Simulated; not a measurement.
**C₃H₆B₂: a spread of methods and bases**

How do the results and run time of C₃H₆B₂ respond when the settings are drawn wide?

Program: an electronic-structure code, Gaussian basis. Level of theory: the settings change from run to run. These are calculated values, not measurements.

## 1. The molecule

The geometry comes from an earlier relaxation with PBE0-D4 in a triple-zeta def2 set; it is a stationary point, not always the lowest conformer.

11 atoms, charge 0, spin multiplicity 1.

Atoms are counted from 1 here; the program's logs count them from 0.

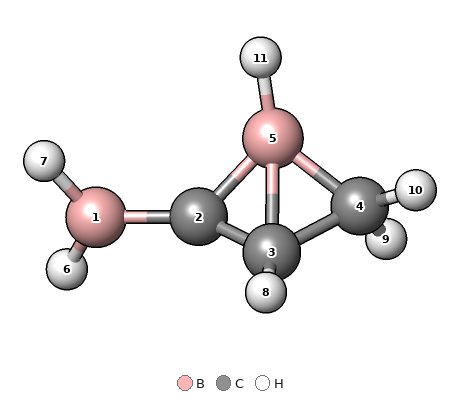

The geometry (boron pink, carbon grey, hydrogen white); atoms are numbered from 1 in the order of the file.

Coordinates:

```xyz
11

B    -2.0761   -0.2306    0.2645
C    -0.5878   -0.1319    0.1923
C     0.5911    0.2333    0.7730
C     1.6874   -0.2260   -0.1414
B     0.3895    0.1027   -0.9658
H    -2.5885   -1.1922    0.7591
H    -2.7608    0.5970   -0.2616
H     0.7076    0.9365    1.5977
H     1.9240   -1.2787   -0.0125
H     2.5811    0.3895   -0.2332
H     0.1978    0.7434   -1.9517
```

## 2. B3LYP5/def2-mTZVPP

This run has atoms shaken by 0.03 Å, relativity set to none.

The input, in.yaml:

```yaml
crystal:
  periodic: [false, false, false]
  atoms:
    - {symbol: B, position_ang: [-2.052875, -0.218821, 0.228861]}
    - {symbol: C, position_ang: [-0.532737, -0.202106, 0.172479]}
    - {symbol: C, position_ang: [0.572885, 0.211607, 0.747386]}
    - {symbol: C, position_ang: [1.679399, -0.177808, -0.098762]}
    - {symbol: B, position_ang: [0.366851, 0.090225, -1.027214]}
    - {symbol: H, position_ang: [-2.632056, -1.185644, 0.739619]}
    - {symbol: H, position_ang: [-2.811719, 0.586093, -0.224662]}
    - {symbol: H, position_ang: [0.661999, 0.954441, 1.585445]}
    - {symbol: H, position_ang: [1.904510, -1.284859, -0.034739]}
    - {symbol: H, position_ang: [2.574881, 0.398360, -0.280016]}
    - {symbol: H, position_ang: [0.201701, 0.748941, -1.937338]}
basis:
  gaussian: {orbitals: def2-mTZVPP}
hamiltonian: {xc: {name: B3LYP5}, pseudopotentials: {relativity: none}}
```

On the command line:

```
dft run in.yaml --threads 2 --pin off --events-out ev --progress --plain --max-ram 4352MiB
```

The log of the run:

```text
Functional definition: B3LYP5
  name "B3LYP5"
  cite "Stephens, Devlin, Chabalowski & Frisch, J. Phys. Chem. 98, 11623 (1994) doi:10.1021/j100096a001"
  cite "Becke, Phys. Rev. A 38, 3098 (1988) doi:10.1103/PhysRevA.38.3098"
  cite "Lee, Yang & Parr, Phys. Rev. B 37, 785 (1988) doi:10.1103/PhysRevB.37.785"
  cite "Vosko, Wilk & Nusair, Can. J. Phys. 58, 1200 (1980) doi:10.1139/p80-159"
  parameter a0 = 0.2
  parameter ax = 0.72
  parameter ac = 0.81
  exchange = (1 - a0 - ax)*slater_x + ax*b88_x + a0*exact_x
  correlation = (1 - ac)*vwn5_c + ac*lyp_c
1248 factors; their error is unknown
mean field evaluation 1: about -4546.7060 eV, gradient 6.5e1 eV
mean field evaluation 2: about -4534.2959 eV, gradient 9.2e1 eV
mean field evaluation 4: about -4557.1956 eV, gradient 5.4e0 eV
mean field evaluation 8: about -4557.2672 eV, gradient 1.3e-1 eV
mean field evaluation 16: about -4557.2537 eV, gradient 1.7e-4 eV
mean field -4557.25374812 eV, -167.4759862258 hartree, gradient 3.6e-5 eV, S^2 0.000000; 0 other end points of the search recorded, 0 dependent functions left out
reference -4557.25403704 eV, -167.4759968436 hartree; 17, 17 occupied and 108, 108 virtual orbitals, 1248 factors
Total energy: -4557.25403704 eV, -167.4759968436 hartree
```

Wall time 1.9 s (2 threads of Arm Neoverse V1, shared host).

## 3. B3LYP5/cc-pVTZ-DK

Options: multiplicity 3, atoms shaken by 0.08 Å, density fitting with cc-pVTZ-jkfit.

The input, in.yaml:

```yaml
crystal:
  periodic: [false, false, false]
  atoms:
    - {symbol: B, position_ang: [-2.211471, -0.209772, 0.269722]}
    - {symbol: C, position_ang: [-0.502864, -0.268331, 0.233738]}
    - {symbol: C, position_ang: [0.705602, 0.315944, 0.843771]}
    - {symbol: C, position_ang: [1.873441, -0.288174, -0.234033]}
    - {symbol: B, position_ang: [0.522507, 0.077806, -1.043510]}
    - {symbol: H, position_ang: [-2.557309, -1.312848, 0.776821]}
    - {symbol: H, position_ang: [-2.863668, 0.627419, -0.327400]}
    - {symbol: H, position_ang: [0.764224, 0.938681, 1.662151]}
    - {symbol: H, position_ang: [1.972154, -1.339233, 0.033716]}
    - {symbol: H, position_ang: [2.590371, 0.231931, -0.272438]}
    - {symbol: H, position_ang: [0.230719, 0.843706, -1.754981]}
basis:
  gaussian: {orbitals: cc-pVTZ-DK, fitting: {mean_field: cc-pVTZ-jkfit}}
magnetization: {spin_polarized: true, initial_magnetization: 2}
hamiltonian: {xc: {name: B3LYP5}}
```

Launched as before.

The log of the run:

```text
Functional definition: B3LYP5
  name "B3LYP5"
  cite "Stephens, Devlin, Chabalowski & Frisch, J. Phys. Chem. 98, 11623 (1994) doi:10.1021/j100096a001"
  cite "Becke, Phys. Rev. A 38, 3098 (1988) doi:10.1103/PhysRevA.38.3098"
  cite "Lee, Yang & Parr, Phys. Rev. B 37, 785 (1988) doi:10.1103/PhysRevB.37.785"
  cite "Vosko, Wilk & Nusair, Can. J. Phys. 58, 1200 (1980) doi:10.1139/p80-159"
  parameter a0 = 0.2
  parameter ax = 0.72
  parameter ac = 0.81
  exchange = (1 - a0 - ax)*slater_x + ax*b88_x + a0*exact_x
  correlation = (1 - ac)*vwn5_c + ac*lyp_c
575 factors; integrals over basis functions are off by at most 7.1e-1 eV
mean field evaluation 1: about -4545.5698 eV, gradient 3.9e1 eV
mean field evaluation 2: about -4535.0571 eV, gradient 5.5e1 eV
mean field evaluation 4: about -4553.0464 eV, gradient 5.2e0 eV
mean field evaluation 8: about -4553.1886 eV, gradient 2.7e-1 eV
mean field evaluation 16: about -4553.1920 eV, gradient 5.8e-3 eV
mean field evaluation 32: about -4553.1760 eV, gradient 9.3e-1 eV
mean field -4553.19201610 eV, -167.3267203272 hartree, gradient 8.5e-6 eV, S^2 2.011562; 4 other end points of the search recorded, 0 dependent functions left out
reference -4553.19229256 eV, -167.3267304869 hartree; 18, 16 occupied and 216, 218 virtual orbitals, 575 factors
Total energy: -4553.19229256 eV, -167.3267304869 hartree
Relativity: scalar
```

Wall time 13 s (2 threads of Arm Neoverse V1, shared host).

⟨S²⟩ 2.012.

## 4. wB97X-V/6-31G*

Options: a point charge of 1.00 e beside it, high accuracy.

The input, in.yaml:

```yaml
crystal:
  periodic: [false, false, false]
  atoms:
    - {symbol: B, position_ang: [-2.076059, -0.230584, 0.264529]}
    - {symbol: C, position_ang: [-0.587831, -0.131921, 0.192288]}
    - {symbol: C, position_ang: [0.591077, 0.233287, 0.772975]}
    - {symbol: C, position_ang: [1.687422, -0.225983, -0.141377]}
    - {symbol: B, position_ang: [0.389482, 0.102718, -0.965775]}
    - {symbol: H, position_ang: [-2.588484, -1.192186, 0.759050]}
    - {symbol: H, position_ang: [-2.760782, 0.596969, -0.261552]}
    - {symbol: H, position_ang: [0.707550, 0.936549, 1.597741]}
    - {symbol: H, position_ang: [1.924043, -1.278668, -0.012510]}
    - {symbol: H, position_ang: [2.581109, 0.389501, -0.233165]}
    - {symbol: H, position_ang: [0.197773, 0.743420, -1.951704]}
basis:
  gaussian: {orbitals: "6-31G*", point_charges: [{charge: 1.00, position_ang: [7.157, 0.788, -0.583]}]}
hamiltonian: {xc: {name: wB97X-V}}
accuracy: high
output: {forces: true}
```

The command is unchanged.

The log of the run:

```text
Functional definition: wB97X-V
  name "wB97X-V"
  cite "Mardirossian & Head-Gordon, Phys. Chem. Chem. Phys. 16, 9904 (2014) doi:10.1039/C3CP54374A"
  cite "Becke, J. Chem. Phys. 107, 8554 (1997) doi:10.1063/1.475007"
  cite "Vydrov & Van Voorhis, J. Chem. Phys. 133, 244103 (2010) doi:10.1063/1.3521275"
  parameter omega = 0.3/bohr
  parameter cx = 0.167
  parameter cx1 = 0.603
  parameter cx2 = 1.194
  parameter css0 = 0.556
  parameter css1 = -0.257
  parameter cos0 = 1.219
  parameter cos1 = -1.850
  parameter b = 6.0
  parameter c = 0.01
  exchange = spin_sum(e_x_unif_sr(omega)*poly(b97_u_x, 1 - cx, cx1, cx2)) + cx*exact_x_sr(omega) + exact_x_lr(omega)
  correlation = spin_sum(e_c_pw_same_spin*poly(b97_u_same, css0, css1))
      + integral(e_c_pw_opposite_spin*poly(b97_u_opposite, cos0, cos1)) + vv10(b, c)
2093 factors; integrals over basis functions are off by at most 3.2e-9 eV
361 factors; integrals over basis functions are off by at most 2.3e-9 eV
mean field evaluation 1: about -4555.7893 eV, gradient 2.9e1 eV
mean field evaluation 2: about -4557.0856 eV, gradient 1.9e1 eV
mean field evaluation 4: about -4557.9365 eV, gradient 5.3e-1 eV
mean field evaluation 8: about -4558.0669 eV, gradient 6.9e-2 eV
mean field evaluation 16: about -4558.0669 eV, gradient 1.1e-4 eV
mean field -4558.06688016 eV, -167.5058682772 hartree, gradient 5.0e-8 eV, S^2 0.000000; 0 other end points of the search recorded, 0 dependent functions left out
the calculation of the forces begins
reference -4558.06688002 eV, -167.5058682721 hartree; 17, 17 occupied and 70, 70 virtual orbitals, 2093 factors
Total energy: -4558.06688002 eV, -167.5058682721 hartree
Atom 0 at    -2.076059    -0.230584     0.264529 Å, force    -0.625169    -0.011995     0.069985 eV/Å
Atom 1 at    -0.587831    -0.131921     0.192288 Å, force     0.523094    -0.171936    -0.244879 eV/Å
Atom 2 at     0.591077     0.233287     0.772975 Å, force    -0.099050     0.325083     0.419614 eV/Å
Atom 3 at     1.687422    -0.225983    -0.141377 Å, force     0.160517    -0.261024    -0.089727 eV/Å
Atom 4 at     0.389482     0.102718    -0.965775 Å, force    -0.251247    -0.020781    -0.237644 eV/Å
Atom 5 at    -2.588484    -1.192186     0.759050 Å, force    -0.000960    -0.049842     0.012557 eV/Å
Atom 6 at    -2.760782     0.596969    -0.261552 Å, force    -0.017193     0.060051    -0.010267 eV/Å
Atom 7 at     0.707550     0.936549     1.597741 Å, force     0.039985     0.041311     0.135235 eV/Å
Atom 8 at     1.924043    -1.278668    -0.012510 Å, force     0.080128    -0.154195     0.035745 eV/Å
Atom 9 at     2.581109     0.389501    -0.233165 Å, force     0.180708     0.174519    -0.006098 eV/Å
Atom 10 at     0.197773     0.743420    -1.951704 Å, force     0.019469     0.074101    -0.075977 eV/Å
Dipole moment:    -0.056200     0.044147     0.202638 e Å
```

Wall time 47 s (2 threads of Arm Neoverse V1, shared host); peak memory 0.46 GiB.

Largest force 0.629 eV/Å, dipole 1.03 D.

## 5. B2GP-PLYP/cc-pVTZ

Set apart from the defaults: charge -1, multiplicity 2, atoms shaken by 0.08 Å.

The input, in.yaml:

```yaml
crystal:
  periodic: [false, false, false]
  atoms:
    - {symbol: B, position_ang: [-2.131619, -0.241565, 0.337065]}
    - {symbol: C, position_ang: [-0.607428, -0.187402, 0.118917]}
    - {symbol: C, position_ang: [0.651997, 0.289562, 0.850047]}
    - {symbol: C, position_ang: [1.704501, -0.162087, -0.156118]}
    - {symbol: B, position_ang: [0.609555, 0.205832, -1.142276]}
    - {symbol: H, position_ang: [-2.622283, -1.106061, 0.849819]}
    - {symbol: H, position_ang: [-2.782814, 0.657791, -0.235017]}
    - {symbol: H, position_ang: [0.688637, 0.954865, 1.507078]}
    - {symbol: H, position_ang: [2.016629, -1.276005, 0.011468]}
    - {symbol: H, position_ang: [2.660969, 0.352818, -0.188797]}
    - {symbol: H, position_ang: [0.342879, 0.703246, -1.954607]}
basis:
  gaussian: {orbitals: cc-pVTZ}
total_charge: -1
magnetization: {spin_polarized: true, initial_magnetization: 1}
hamiltonian: {xc: {name: B2GP-PLYP}}
output: {forces: true}
```

The command is unchanged.

The log of the run:

```text
Functional definition: B2GP-PLYP
  name "B2GP-PLYP"
  cite "Karton, Tarnopolsky, Lamère, Schatz & Martin, J. Phys. Chem. A 112, 12868 (2008) doi:10.1021/jp801805p"
  cite "Becke, Phys. Rev. A 38, 3098 (1988) doi:10.1103/PhysRevA.38.3098"
  cite "Lee, Yang & Parr, Phys. Rev. B 37, 785 (1988) doi:10.1103/PhysRevB.37.785"
  parameter a = 0.65
  parameter c = 0.36
  exchange = (1 - a)*b88_x + a*exact_x
  correlation = (1 - c)*lyp_c + c*(mp2_os + mp2_ss)
1332 factors; integrals over basis functions are off by at most 1.1e-3 eV
mean field evaluation 1: about -4541.6220 eV, gradient 1.8e1 eV
mean field evaluation 2: about -4541.8044 eV, gradient 1.8e1 eV
mean field evaluation 4: about -4544.0876 eV, gradient 4.0e0 eV
mean field evaluation 8: about -4544.1955 eV, gradient 4.0e-1 eV
mean field evaluation 16: about -4544.2038 eV, gradient 2.4e-2 eV
mean field evaluation 32: about -4544.2038 eV, gradient 2.4e-4 eV
mean field -4544.20381246 eV, -166.9964099360 hartree, gradient 6.4e-6 eV, S^2 0.781919; 4 other end points of the search recorded, 0 dependent functions left out
5 core orbitals not correlated: weight in the atoms' cores, before any rotation towards them, 1.000 or more for the frozen orbitals, at most 0.000 for the correlated occupied ones
reference -4544.20395211 eV, -166.9964150678 hartree; 13, 12 occupied and 216, 217 virtual orbitals, 1332 factors
second order -22.86715596 eV of doubles, -0.00000000 eV of singles
the calculation of the forces begins
mean field evaluation 64: about -4544.0256 eV, gradient 5.7e-1 eV
Total energy: -4552.43612825 eV, -167.2989419612 hartree
Atom 0 at    -2.131619    -0.241565     0.337065 Å, force     1.732992     2.337831    -1.456734 eV/Å
Atom 1 at    -0.607428    -0.187402     0.118917 Å, force     3.274101     2.040620     0.156171 eV/Å
Atom 2 at     0.651997     0.289562     0.850047 Å, force    -3.481896    -7.112321    -9.471742 eV/Å
Atom 3 at     1.704501    -0.162087    -0.156118 Å, force     2.417060    -2.096983     1.316065 eV/Å
Atom 4 at     0.609555     0.205832    -1.142276 Å, force    -1.590540    -4.828039     9.286823 eV/Å
Atom 5 at    -2.622283    -1.106061     0.849819 Å, force    -1.096292    -1.459704     1.451405 eV/Å
Atom 6 at    -2.782814     0.657791    -0.235017 Å, force     0.174491    -0.944859    -0.012245 eV/Å
Atom 7 at     0.688637     0.954865     1.507078 Å, force     0.442556     5.454146     5.679483 eV/Å
Atom 8 at     2.016629    -1.276005     0.011468 Å, force    -0.619125     1.581881    -0.439046 eV/Å
Atom 9 at     2.660969     0.352818    -0.188797 Å, force     0.271077     0.454855     0.133052 eV/Å
Atom 10 at     0.342879     0.703246    -1.954607 Å, force    -1.524422     4.572573    -6.643232 eV/Å
Dipole moment:     1.046399     0.162446     0.043325 e Å
```

Run time: 64 s. Hardware: 2 threads of Arm Neoverse V1, shared host; peak memory 1.1 GiB.

Largest force 12.346 eV/Å, ⟨S²⟩ 0.782.

## 6. wB97X-V/STO-3G

This run has charge -1, multiplicity 2, atoms shaken by 0.15 Å.

The input, in.yaml:

```yaml
crystal:
  periodic: [false, false, false]
  atoms:
    - {symbol: B, position_ang: [-2.215903, -0.140199, 0.134031]}
    - {symbol: C, position_ang: [-0.427152, -0.112985, -0.104551]}
    - {symbol: C, position_ang: [0.447004, 0.222832, 0.855483]}
    - {symbol: C, position_ang: [1.975817, -0.029752, 0.053315]}
    - {symbol: B, position_ang: [0.564758, -0.081073, -1.001111]}
    - {symbol: H, position_ang: [-2.519772, -0.998198, 0.645857]}
    - {symbol: H, position_ang: [-2.884549, 0.520835, -0.219140]}
    - {symbol: H, position_ang: [0.592947, 0.853451, 1.567759]}
    - {symbol: H, position_ang: [2.022514, -1.213886, -0.121497]}
    - {symbol: H, position_ang: [2.628914, 0.213195, -0.219801]}
    - {symbol: H, position_ang: [0.173608, 0.952071, -1.886282]}
basis:
  gaussian: {orbitals: STO-3G}
total_charge: -1
magnetization: {spin_polarized: true, initial_magnetization: 1}
hamiltonian: {xc: {name: wB97X-V}}
output: {forces: true}
```

Launched as before.

The log of the run:

```text
Functional definition: wB97X-V
  name "wB97X-V"
  cite "Mardirossian & Head-Gordon, Phys. Chem. Chem. Phys. 16, 9904 (2014) doi:10.1039/C3CP54374A"
  cite "Becke, J. Chem. Phys. 107, 8554 (1997) doi:10.1063/1.475007"
  cite "Vydrov & Van Voorhis, J. Chem. Phys. 133, 244103 (2010) doi:10.1063/1.3521275"
  parameter omega = 0.3/bohr
  parameter cx = 0.167
  parameter cx1 = 0.603
  parameter cx2 = 1.194
  parameter css0 = 0.556
  parameter css1 = -0.257
  parameter cos0 = 1.219
  parameter cos1 = -1.850
  parameter b = 6.0
  parameter c = 0.01
  exchange = spin_sum(e_x_unif_sr(omega)*poly(b97_u_x, 1 - cx, cx1, cx2)) + cx*exact_x_sr(omega) + exact_x_lr(omega)
  correlation = spin_sum(e_c_pw_same_spin*poly(b97_u_same, css0, css1))
      + integral(e_c_pw_opposite_spin*poly(b97_u_opposite, cos0, cos1)) + vv10(b, c)
423 factors; integrals over basis functions are off by at most 7.4e-5 eV
164 factors; integrals over basis functions are off by at most 2.4e-6 eV
mean field evaluation 1: about -4484.6734 eV, gradient 1.8e1 eV
mean field evaluation 2: about -4486.7294 eV, gradient 1.1e1 eV
mean field evaluation 4: about -4487.5886 eV, gradient 1.2e0 eV
mean field evaluation 8: about -4487.4900 eV, gradient 1.5e-1 eV
mean field evaluation 16: about -4487.4952 eV, gradient 3.4e-3 eV
mean field evaluation 32: about -4487.4814 eV, gradient 8.7e-1 eV
mean field -4487.49520630 eV, -164.9124070980 hartree, gradient 2.2e-5 eV, S^2 0.754400; 2 other end points of the search recorded, 0 dependent functions left out
the calculation of the forces begins
reference -4487.49520514 eV, -164.9124070555 hartree; 18, 17 occupied and 13, 14 virtual orbitals, 423 factors
Total energy: -4487.49520514 eV, -164.9124070555 hartree
Atom 0 at    -2.215903    -0.140199     0.134031 Å, force     9.205713    -1.300841     0.080560 eV/Å
Atom 1 at    -0.427152    -0.112985    -0.104551 Å, force   -13.483247    -2.736502     6.772571 eV/Å
Atom 2 at     0.447004     0.222832     0.855483 Å, force     6.110377    -4.023094    -7.136435 eV/Å
Atom 3 at     1.975817    -0.029752     0.053315 Å, force   -40.936020   -20.404652    10.699704 eV/Å
Atom 4 at     0.564758    -0.081073    -1.001111 Å, force     7.181165     7.286391    -6.646826 eV/Å
Atom 5 at    -2.519772    -0.998198     0.645857 Å, force    -1.356460    -4.140840     2.564744 eV/Å
Atom 6 at    -2.884549     0.520835    -0.219140 Å, force    -4.274211     5.195420    -2.989599 eV/Å
Atom 7 at     0.592947     0.853451     1.567759 Å, force    -0.143031     5.420964     6.314447 eV/Å
Atom 8 at     2.022514    -1.213886    -0.121497 Å, force     0.609719     2.798702     1.826600 eV/Å
Atom 9 at     2.628914     0.213195    -0.219801 Å, force    34.951598    15.288550   -13.105445 eV/Å
Atom 10 at     0.173608     0.952071    -1.886282 Å, force     2.134397    -3.384096     1.619679 eV/Å
Dipole moment:     1.243400     0.084092     0.074443 e Å
```

Wall time 9 s (2 threads of Arm Neoverse V1, shared host).

Largest force 46.974 eV/Å, ⟨S²⟩ 0.754.

## 7. r2SCAN50/aug-cc-pVTZ

This run has charge -1, multiplicity 2, coordinates scaled by 0.96.

The input, in.yaml:

```yaml
crystal:
  periodic: [false, false, false]
  atoms:
    - {symbol: B, position_ang: [-1.993016, -0.221361, 0.253948]}
    - {symbol: C, position_ang: [-0.564318, -0.126644, 0.184597]}
    - {symbol: C, position_ang: [0.567434, 0.223956, 0.742056]}
    - {symbol: C, position_ang: [1.619926, -0.216944, -0.135722]}
    - {symbol: B, position_ang: [0.373902, 0.098609, -0.927144]}
    - {symbol: H, position_ang: [-2.484945, -1.144499, 0.728688]}
    - {symbol: H, position_ang: [-2.650351, 0.573090, -0.251090]}
    - {symbol: H, position_ang: [0.679248, 0.899087, 1.533832]}
    - {symbol: H, position_ang: [1.847081, -1.227522, -0.012010]}
    - {symbol: H, position_ang: [2.477865, 0.373921, -0.223839]}
    - {symbol: H, position_ang: [0.189862, 0.713683, -1.873636]}
basis:
  gaussian: {orbitals: aug-cc-pVTZ}
total_charge: -1
magnetization: {spin_polarized: true, initial_magnetization: 1}
hamiltonian: {xc: {name: r2SCAN50}}
```

Same command.

The log of the run:

```text
Functional definition: r2SCAN50
  name "r2SCAN50"
  cite "Bursch, Neugebauer, Ehlert & Grimme, J. Chem. Phys. 156, 134105 (2022) doi:10.1063/5.0086040"
  cite "Furness, Kaplan, Ning, Perdew & Sun, J. Phys. Chem. Lett. 11, 8208 (2020) doi:10.1021/acs.jpclett.0c02405"
  cite "Furness, Kaplan, Ning, Perdew & Sun, J. Phys. Chem. Lett. 11, 9248 (2020) doi:10.1021/acs.jpclett.0c03077"
  parent r2scan
  parameter a = 0.5
  parameter k0 = 0.174
  parameter k1 = 0.065
  parameter a1 = 4.9479
  exchange = (1 - a)*r2scan_x(k0 = k0, k1 = k1, a1 = a1) + a*exact_x
  correlation = r2scan_c
1584 factors; their error is unknown
mean field evaluation 1: about -4551.1212 eV, gradient 3.2e1 eV
mean field evaluation 2: about -4549.0053 eV, gradient 3.5e1 eV
mean field evaluation 4: about -4556.6022 eV, gradient 2.8e0 eV
mean field evaluation 8: about -4556.6855 eV, gradient 2.4e-1 eV
mean field evaluation 16: about -4556.6854 eV, gradient 1.9e-2 eV
mean field evaluation 32: about -4556.6855 eV, gradient 7.0e-5 eV
mean field -4556.68548245 eV, -167.4551028478 hartree, gradient 1.6e-5 eV, S^2 0.756874; 7 other end points of the search recorded, 0 dependent functions left out
reference -4556.68552097 eV, -167.4551042633 hartree; 18, 17 occupied and 350, 351 virtual orbitals, 1584 factors
Total energy: -4556.68552097 eV, -167.4551042633 hartree
```

Wall time 1.9 min (2 threads of Arm Neoverse V1, shared host); peak memory 1.2 GiB.

⟨S²⟩ 0.757.

(Part 1 of 2 ends here.)
